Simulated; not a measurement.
## Molecular dynamics of C2H3NO

- system: C2H3NO, SMILES COC#N
- method: RKS PBE-d4/def2-SVP

The geometry comes from this level: PBE0-D4/def2-TZVP. Figures and captions count atoms from 1; the log counts them from 0 in places.

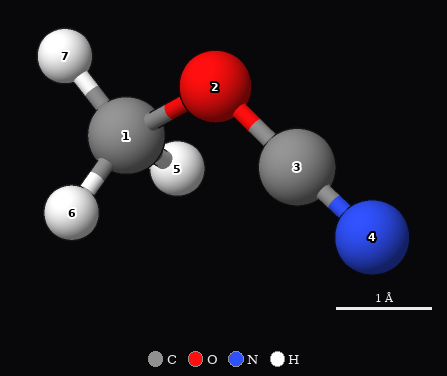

*The input geometry (ball-and-stick view, seen at a tilt; atoms are numbered from 1 in the order of the input).*

Bond lengths as drawn: C–H 1.09 Å, C–N 1.15 Å and C–O 1.28 to 1.44 Å.

### Input file
```yaml
crystal:
  periodic: [false, false, false]
  atoms:
    - {symbol: C, position_ang: [-0.322150, 0.711221, -0.297597]}
    - {symbol: O, position_ang: [0.882508, -0.058184, -0.099035]}
    - {symbol: C, position_ang: [0.709591, -1.200598, 0.453919]}
    - {symbol: N, position_ang: [0.588564, -2.236098, 0.950430]}
    - {symbol: H, position_ang: [-1.004630, 0.165363, -0.949450]}
    - {symbol: H, position_ang: [-0.792261, 0.914475, 0.664867]}
    - {symbol: H, position_ang: [-0.000423, 1.635722, -0.768935]}
basis:
  gaussian: {orbitals: def2-SVP}
hamiltonian: {xc: {name: PBE}, dispersion: d4}
md: {timestep: 2 fs, n_steps: 20, ensemble: nvt_nose_hoover, temperature: 300, initial_velocities: maxwell_boltzmann, seed: 74}
```

Machine: 2 threads of INTEL XEON PLATINUM @ 2.30GHz, 23 GiB of memory available, shared host.

Launched with:
```bash
dft run in.yaml --threads 2 --pin off --events-out ev --progress --plain --max-ram 4352MiB
```

### Log
```
Functional definition: PBE
  name "PBE"
  cite "Perdew, Burke & Ernzerhof, Phys. Rev. Lett. 77, 3865 (1996) doi:10.1103/PhysRevLett.77.3865"
  parent pbe
  parameter kappa = 0.804
  parameter beta = 0.06672455060314922
  exchange = pbe_x(kappa = kappa, mu = beta*pi^2/3)
  correlation = pbe_c(beta = beta)
805 factors; their error is unknown
mean field evaluation 1: about -5640.3674 eV, gradient 5.7e1 eV
mean field evaluation 2: about -5618.1356 eV, gradient 1.1e2 eV
mean field evaluation 4: about -5647.4529 eV, gradient 7.3e0 eV
mean field evaluation 8: about -5647.5599 eV, gradient 2.5e-1 eV
mean field evaluation 16: about -5647.5251 eV, gradient 2.3e-5 eV
mean field -5647.52509164 eV, -207.5427190879 hartree, gradient 2.3e-5 eV, S^2 0.000000; 0 other end points of the search recorded, 0 dependent functions left out
the calculation of the forces begins
reference -5647.52511726 eV, -207.5427200291 hartree; 15, 15 occupied and 56, 56 virtual orbitals, 805 factors
md step     0: t =     0.00 fs  T =   300.0 K  F+E_penalty+E_count = -5647.61556964 eV  E_kin = 0.193890 eV  conserved = -5647.42167964 eV  (25 SCF iters)
these checks for a lower state are left out or cut short: starts, cluster_reference, orbital_swaps, neighbouring_geometries, increment
805 factors; their error is unknown
mean field -5647.52139775 eV, -207.5425833399 hartree, gradient 2.4e-5 eV, S^2 0.000000; 0 other end points of the search recorded, 0 dependent functions left out
[... from here on the field's lines of each further geometry are left out, up to the last ...]
md step     1: t =     2.00 fs  T =   289.1 K  F+E_penalty+E_count = -5647.61171492 eV  E_kin = 0.186848 eV  conserved = -5647.42486749 eV  (28 SCF iters, 3 dispersion substeps)
md step     2: t =     4.00 fs  T =   260.9 K  F+E_penalty+E_count = -5647.59379875 eV  E_kin = 0.168634 eV  conserved = -5647.42517211 eV  (29 SCF iters, 3 dispersion substeps)
md step     3: t =     6.00 fs  T =   212.1 K  F+E_penalty+E_count = -5647.55815838 eV  E_kin = 0.137063 eV  conserved = -5647.42112483 eV  (29 SCF iters, 3 dispersion substeps)
md step     4: t =     8.00 fs  T =   206.0 K  F+E_penalty+E_count = -5647.55629725 eV  E_kin = 0.133158 eV  conserved = -5647.42321846 eV  (29 SCF iters, 3 dispersion substeps)
md step     5: t =    10.00 fs  T =   222.6 K  F+E_penalty+E_count = -5647.56707041 eV  E_kin = 0.143839 eV  conserved = -5647.42339586 eV  (29 SCF iters, 3 dispersion substeps)
md step     6: t =    12.00 fs  T =   239.0 K  F+E_penalty+E_count = -5647.58032040 eV  E_kin = 0.154436 eV  conserved = -5647.42617206 eV  (29 SCF iters, 3 dispersion substeps)
md step     7: t =    14.00 fs  T =   210.5 K  F+E_penalty+E_count = -5647.56016168 eV  E_kin = 0.136059 eV  conserved = -5647.42453585 eV  (30 SCF iters, 3 dispersion substeps)
md step     8: t =    16.00 fs  T =   172.8 K  F+E_penalty+E_count = -5647.53126273 eV  E_kin = 0.111695 eV  conserved = -5647.42015401 eV  (31 SCF iters, 3 dispersion substeps)
md step     9: t =    18.00 fs  T =   189.0 K  F+E_penalty+E_count = -5647.54679350 eV  E_kin = 0.122131 eV  conserved = -5647.42543301 eV  (30 SCF iters, 3 dispersion substeps)
md step    10: t =    20.00 fs  T =   185.7 K  F+E_penalty+E_count = -5647.54297103 eV  E_kin = 0.120016 eV  conserved = -5647.42395305 eV  (30 SCF iters, 3 dispersion substeps)
md step    11: t =    22.00 fs  T =   186.6 K  F+E_penalty+E_count = -5647.53955743 eV  E_kin = 0.120624 eV  conserved = -5647.42019598 eV  (29 SCF iters, 3 dispersion substeps)
md step    12: t =    24.00 fs  T =   234.1 K  F+E_penalty+E_count = -5647.57635709 eV  E_kin = 0.151267 eV  conserved = -5647.42669122 eV  (29 SCF iters, 3 dispersion substeps)
md step    13: t =    26.00 fs  T =   241.1 K  F+E_penalty+E_count = -5647.57846910 eV  E_kin = 0.155815 eV  conserved = -5647.42466872 eV  (29 SCF iters, 3 dispersion substeps)
md step    14: t =    28.00 fs  T =   221.7 K  F+E_penalty+E_count = -5647.56423110 eV  E_kin = 0.143260 eV  conserved = -5647.42341493 eV  (30 SCF iters, 3 dispersion substeps)
md step    15: t =    30.00 fs  T =   202.3 K  F+E_penalty+E_count = -5647.55230227 eV  E_kin = 0.130727 eV  conserved = -5647.42444310 eV  (29 SCF iters, 3 dispersion substeps)
md step    16: t =    32.00 fs  T =   179.2 K  F+E_penalty+E_count = -5647.53457329 eV  E_kin = 0.115829 eV  conserved = -5647.42202830 eV  (28 SCF iters, 3 dispersion substeps)
md step    17: t =    34.00 fs  T =   162.9 K  F+E_penalty+E_count = -5647.52803247 eV  E_kin = 0.105264 eV  conserved = -5647.42646421 eV  (26 SCF iters, 3 dispersion substeps)
md step    18: t =    36.00 fs  T =   114.7 K  F+E_penalty+E_count = -5647.49094442 eV  E_kin = 0.074131 eV  conserved = -5647.42087659 eV  (31 SCF iters, 3 dispersion substeps)
md step    19: t =    38.00 fs  T =   109.0 K  F+E_penalty+E_count = -5647.48742335 eV  E_kin = 0.070434 eV  conserved = -5647.42138769 eV  (29 SCF iters, 3 dispersion substeps)
the calculation of the forces begins
reference -5647.42263593 eV, -207.5389539100 hartree; 15, 15 occupied and 56, 56 virtual orbitals, 805 factors
805 factors; their error is unknown
mean field evaluation 192: about -5647.4226 eV, gradient 2.4e-5 eV
mean field -5647.42260972 eV, -207.5389529468 hartree, gradient 7.0e-6 eV, S^2 0.000000; 1 other end points of the search recorded, 0 dependent functions left out
the calculation of the forces begins
reference -5647.42263593 eV, -207.5389539100 hartree; 15, 15 occupied and 56, 56 virtual orbitals, 805 factors
md step    20: t =    40.00 fs  T =   134.1 K  F+E_penalty+E_count = -5647.50960084 eV  E_kin = 0.086638 eV  conserved = -5647.42776875 eV  (26 SCF iters, 3 dispersion substeps)
```

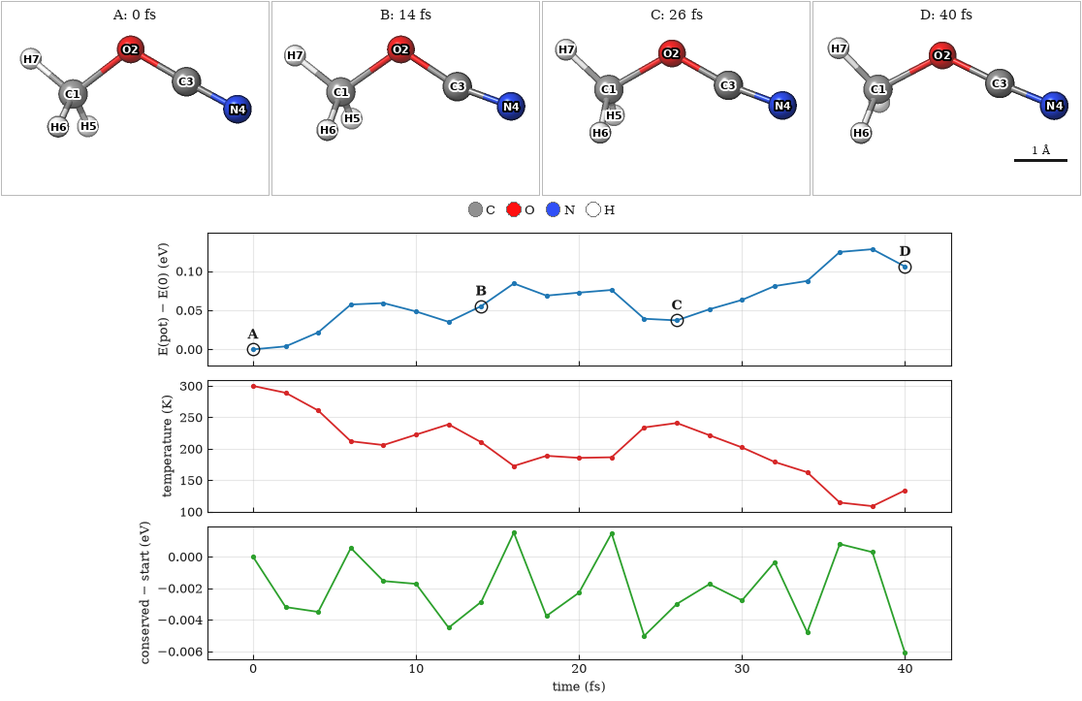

*Frames of the molecular dynamics (ball-and-stick, seen at a tilt) above the curves, on which the letters mark them.*

The trajectory kept here has 21 frames over 40 fs. The temperature starts at 300 K, ranges from 109 to 300 K and averages 179 K over the second half. The potential energy ends 0.106 eV above its first value. The conserved quantity stays within 0.0076 eV. After an unweighted best fit of the last frame on the first, the root-mean-square displacement is 0.22 Å.

```
Total energy: -5647.50962705 eV, -207.5421507745 hartree
Atom 0 at    -0.293540     0.844783    -0.336363 Å, force     0.178607     0.227420    -0.393450 eV/Å
Atom 1 at     0.755614    -0.110573    -0.126605 Å, force     0.691321    -0.179370     0.294402 eV/Å
Atom 2 at     0.695643    -1.244160     0.487914 Å, force    -0.662519     0.393573    -0.247689 eV/Å
Atom 3 at     0.702111    -2.304212     1.001240 Å, force     0.059438    -0.031893     0.097489 eV/Å
Atom 4 at    -0.781301     0.611948    -1.306337 Å, force    -0.310609    -0.044825     0.259859 eV/Å
Atom 5 at    -0.995867     1.011944     0.501626 Å, force    -0.089816    -0.585843     0.113671 eV/Å
Atom 6 at     0.241383     1.797284    -0.460402 Å, force     0.133578     0.220938    -0.124283 eV/Å
Dipole moment:    -0.335632     0.870069    -0.339516 e Å
```

### Trajectory as extended XYZ (Å, eV, eV/Å), 14 of the 21 frames kept, from step=0 to step=20
```
7
Properties=species:S:1:pos:R:3:forces:R:3 step=0 time_fs=0.0 energy=-5647.61557 temperature=300.0
C    -0.3221    0.7112   -0.2976    0.3932  -0.1721   0.0282
O     0.8825   -0.0582   -0.0990    0.2354   0.4595  -0.2443
C     0.7096   -1.2006    0.4539    0.2680   1.7143  -0.8309
N     0.5886   -2.2361    0.9504   -0.2707  -2.4387   1.1674
H    -1.0046    0.1654   -0.9495   -0.4259  -0.2528  -0.3618
H    -0.7923    0.9145    0.6649   -0.3117   0.1502   0.5064
H    -0.0004    1.6357   -0.7689    0.1117   0.5396  -0.2651
7
Properties=species:S:1:pos:R:3:forces:R:3 step=2 time_fs=4.0 energy=-5647.59380 temperature=260.9
C    -0.3232    0.7258   -0.2927    0.2443   0.4295  -0.6836
O     0.8890   -0.0646   -0.1009   -0.5651   0.7633  -0.1602
C     0.6707   -1.1995    0.4425    0.5186  -0.2111   0.1523
N     0.6156   -2.2450    0.9628   -0.2567  -0.9155   0.3984
H    -1.0055    0.1969   -1.0039    0.2004   0.1463   0.1492
H    -0.8811    0.9044    0.6656    0.4897   0.0637  -0.3063
H     0.0873    1.6525   -0.7801   -0.6312  -0.2761   0.4502
7
Properties=species:S:1:pos:R:3:forces:R:3 step=3 time_fs=6.0 energy=-5647.55816 temperature=212.1
C    -0.3219    0.7351   -0.2930   -0.1085   0.0173  -0.7828
O     0.8906   -0.0654   -0.1024   -0.8099   0.8780  -0.1596
C     0.6537   -1.1970    0.4360    0.6289  -1.9918   1.0737
N     0.6280   -2.2554    0.9717   -0.2712   0.7282  -0.4498
H    -1.0042    0.2143   -1.0317    0.4459   0.3010   0.4202
H    -0.9065    0.9048    0.6589    0.6672   0.0166  -0.4276
H     0.1007    1.6505   -0.7649   -0.5525   0.0507   0.3260
7
Properties=species:S:1:pos:R:3:forces:R:3 step=5 time_fs=10.0 energy=-5647.56707 temperature=222.6
C    -0.3196    0.7522   -0.3008    0.8310  -0.2867  -0.5629
O     0.8875   -0.0612   -0.1061   -1.1116  -0.0611   0.2490
C     0.6263   -1.2125    0.4343    1.0532  -1.2144   0.8093
N     0.6503   -2.2680    0.9846   -0.4126   1.0636  -0.6797
H    -0.9593    0.2764   -1.0479   -0.3098  -0.2605  -0.3542
H    -0.8905    0.9084    0.6143   -0.0455   0.0618   0.6489
H     0.0775    1.6763   -0.7102   -0.0046   0.6974  -0.1104
7
Properties=species:S:1:pos:R:3:forces:R:3 step=6 time_fs=12.0 energy=-5647.58032 temperature=239.0
C    -0.3156    0.7591   -0.3076    1.0116   0.4324  -0.3582
O     0.8821   -0.0586   -0.1074   -1.1166  -0.7127   0.4738
C     0.6173   -1.2279    0.4381    1.1688   0.7338  -0.1181
N     0.6598   -2.2694    0.9880   -0.4133  -0.0440  -0.1224
H    -0.9448    0.2995   -1.0660   -0.4591  -0.3031  -0.4480
H    -0.8765    0.9133    0.6175   -0.1328  -0.0398   0.5071
H     0.0618    1.7289   -0.6872   -0.0586  -0.0665   0.0657
7
Properties=species:S:1:pos:R:3:forces:R:3 step=8 time_fs=16.0 energy=-5647.53126 temperature=172.8
C    -0.3007    0.7776   -0.3237   -0.6731   0.2007   0.2103
O     0.8636   -0.0595   -0.1064   -0.6745  -1.1422   0.4426
C     0.6106   -1.2469    0.4423    1.0487   2.3767  -0.8736
N     0.6756   -2.2753    0.9952   -0.3543  -0.9281   0.3238
H    -0.9526    0.3251   -1.1309    0.2878   0.3361   0.5990
H    -0.8553    0.9125    0.6534    0.1233  -0.2521  -0.6670
H     0.0256    1.8035   -0.6315    0.2421  -0.5912  -0.0351
7
Properties=species:S:1:pos:R:3:forces:R:3 step=9 time_fs=18.0 energy=-5647.54679 temperature=189.0
C    -0.2951    0.7885   -0.3313   -0.8330  -0.4664   0.4915
O     0.8515   -0.0640   -0.1042   -0.3060  -0.8483   0.1810
C     0.6124   -1.2450    0.4402    0.9288   1.0695  -0.1706
N     0.6820   -2.2821    1.0002   -0.3965   0.1442  -0.2576
H    -0.9465    0.3522   -1.1376    0.1967   0.2489   0.4381
H    -0.8383    0.8986    0.6412   -0.1620  -0.1602  -0.4036
H     0.0165    1.8053   -0.6025    0.5720   0.0123  -0.2788
7
Properties=species:S:1:pos:R:3:forces:R:3 step=11 time_fs=22.0 energy=-5647.53956 temperature=186.6
C    -0.2900    0.8056   -0.3412    0.2577  -0.0360   0.7588
O     0.8260   -0.0781   -0.0992    0.3023   0.1289  -0.4641
C     0.6246   -1.2365    0.4372    0.5680  -1.6531   1.2124
N     0.6915   -2.2914    1.0064   -0.4347   1.8298  -1.1568
H    -0.9285    0.4214   -1.1271   -0.4391  -0.2917  -0.6808
H    -0.8391    0.8593    0.5963   -0.6452   0.1890   0.4759
H     0.0682    1.8216   -0.5789    0.3910  -0.1668  -0.1455
7
Properties=species:S:1:pos:R:3:forces:R:3 step=12 time_fs=24.0 energy=-5647.57636 temperature=234.1
C    -0.2870    0.8131   -0.3426   -0.2859   0.0683   0.6607
O     0.8140   -0.0852   -0.0980    0.4193   0.3629  -0.5933
C     0.6337   -1.2385    0.4407    0.3342  -1.3772   1.0286
N     0.6944   -2.2891    1.0050   -0.3553   1.2962  -0.8547
H    -0.9410    0.4428   -1.1527    0.0659  -0.0359  -0.2023
H    -0.8755    0.8472    0.5974   -0.1688   0.2991  -0.1045
H     0.1220    1.8293   -0.5792   -0.0093  -0.6135   0.0656
7
Properties=species:S:1:pos:R:3:forces:R:3 step=14 time_fs=28.0 energy=-5647.56423 temperature=221.7
C    -0.2860    0.8275   -0.3399   -0.9614  -0.8433   0.1724
O     0.7930   -0.0971   -0.0998    0.4478   0.0975  -0.3645
C     0.6545   -1.2511    0.4551   -0.1329   1.8221  -0.7107
N     0.6976   -2.2779    0.9974   -0.1106  -1.7370   0.7950
H    -0.9388    0.4915   -1.2046    0.5842   0.1896   0.4127
H    -0.9495    0.8595    0.5698    0.3865   0.3474  -0.3870
H     0.2205    1.7793   -0.5696   -0.2136   0.1238   0.0822
7
Properties=species:S:1:pos:R:3:forces:R:3 step=15 time_fs=30.0 energy=-5647.55230 temperature=202.3
C    -0.2901    0.8314   -0.3373   -0.0602  -0.7942  -0.0516
O     0.7842   -0.1024   -0.1022    0.4431   0.1112  -0.2825
C     0.6646   -1.2514    0.4603   -0.2940   2.1371  -0.9135
N     0.6987   -2.2773    0.9957   -0.0557  -2.1988   1.0552
H    -0.9042    0.5274   -1.2075    0.1110  -0.0923  -0.1634
H    -0.9659    0.8858    0.5304    0.0477   0.2751   0.3106
H     0.2572    1.7500   -0.5590   -0.1920   0.5618   0.0451
7
Properties=species:S:1:pos:R:3:forces:R:3 step=17 time_fs=34.0 energy=-5647.52803 temperature=162.9
C    -0.2956    0.8336   -0.3329    0.7371   0.3909  -0.3411
O     0.7695   -0.1115   -0.1092    0.4202   0.9226  -0.4601
C     0.6818   -1.2362    0.4644   -0.4751  -1.4304   0.8133
N     0.7003   -2.2913    0.9996   -0.0421   0.3927  -0.2162
H    -0.8399    0.5793   -1.2526   -0.2255  -0.2365  -0.2276
H    -1.0030    0.9644    0.5038    0.1374  -0.1578   0.2917
H     0.3015    1.7507   -0.5305   -0.5520   0.1184   0.1399
7
Properties=species:S:1:pos:R:3:forces:R:3 step=18 time_fs=36.0 energy=-5647.49094 temperature=114.7
C    -0.2944    0.8357   -0.3321   -0.0519   0.5467  -0.6041
O     0.7637   -0.1133   -0.1142    0.4544   1.0172  -0.4087
C     0.6882   -1.2322    0.4688   -0.5426  -2.3430   1.2235
N     0.7009   -2.2988    1.0016   -0.0137   1.2490  -0.6052
H    -0.8230    0.5898   -1.2973    0.0747  -0.0167   0.6257
H    -1.0203    1.0002    0.5160    0.5401  -0.4692  -0.3142
H     0.2952    1.7639   -0.5089   -0.4612   0.0162   0.0830
7
Properties=species:S:1:pos:R:3:forces:R:3 step=20 time_fs=40.0 energy=-5647.50960 temperature=134.1
C    -0.2935    0.8448   -0.3364    0.1786   0.2274  -0.3935
O     0.7556   -0.1106   -0.1266    0.6913  -0.1794   0.2944
C     0.6956   -1.2442    0.4879   -0.6625   0.3936  -0.2477
N     0.7021   -2.3042    1.0012    0.0594  -0.0319   0.0975
H    -0.7813    0.6119   -1.3063   -0.3106  -0.0448   0.2599
H    -0.9959    1.0119    0.5016   -0.0898  -0.5858   0.1137
H     0.2414    1.7973   -0.4604    0.1336   0.2209  -0.1243
```

### Summary

| quantity | value |
| --- | --- |
| outcome | finished |
| mean temperature over the second half | 179 K |
| trajectory | 20 steps, 40 fs |
| ensemble | nvt_nose_hoover |
| temperature in the input | 300 K |
| time step | 2 fs |
| potential energy (last step) | −5647.5096 eV |
| mean-field energy (last step) | −5647.4226 eV |
| dispersion energy (last step) | −0.0870 eV |
| SCF solution under orbital rotations (last step) | stable |
| largest force (length of the vector) (last step) | 0.809 eV/Å |
| dipole moment (last step) | 4.77 D |
| wall time | 8 s (CPU time 14 s) |
| peak memory | 0.35 GiB |

### Notes

So short a trajectory is not equilibrated. The temperature stays far from the 300 K of the thermostat over the second half: the run isn't equilibrated.

Hardware: 2 threads of Intel Xeon Platinum 8581C. The machine was shared with other jobs. The program was a development build.
